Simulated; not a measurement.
# Structure of Mg₃P₂O₈

Mg₃P₂O₈ in the monoclinic space group P2₁/c, with a = 5.087 Å, b = 8.209 Å, c = 8.851 Å and β = 120.9°. This is the relaxed structure, by r²SCAN.

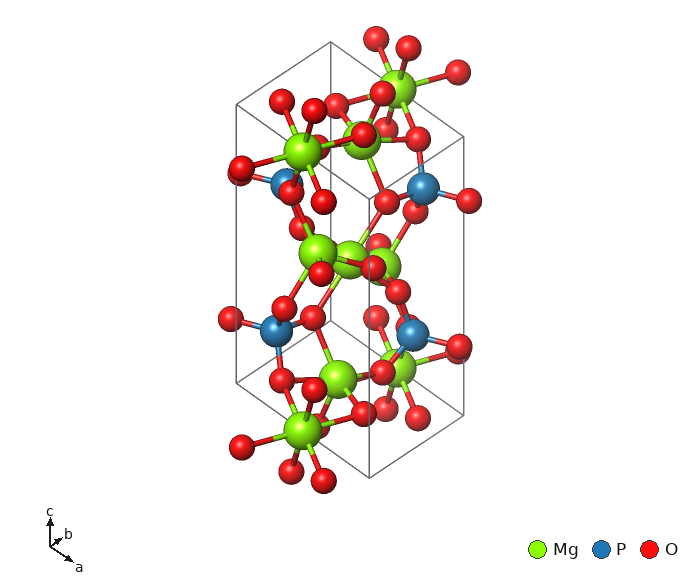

Thin lines mark the conventional cell. Atoms beyond the cell are drawn where they complete the neighbours of those inside.

Of the 6 Mg atoms in the cell, 4 have five O neighbours, 1.97–2.12 Å away. The other 2 have six O neighbours, two at 2.03 Å and four at 2.14–2.16 Å, at the corners of a distorted octahedron. Around each P lie four O, at the corners of a tetrahedron, 1.53–1.55 Å away. No two PO₄ tetrahedra have an atom in common. Each O is bound to two Mg and one P. Taken together, the bonds run through the whole crystal in three dimensions.

With 2 formula units in a cell of 317.1 Å³ the density is 2.75 g/cm³.

Measured cost: 3 min on 4 threads of Arm Neoverse V1, shared host (cell relaxation, r2SCAN, Mg3P2O8, 26 atoms, k-mesh 6×4×4, cutoff 500 eV).
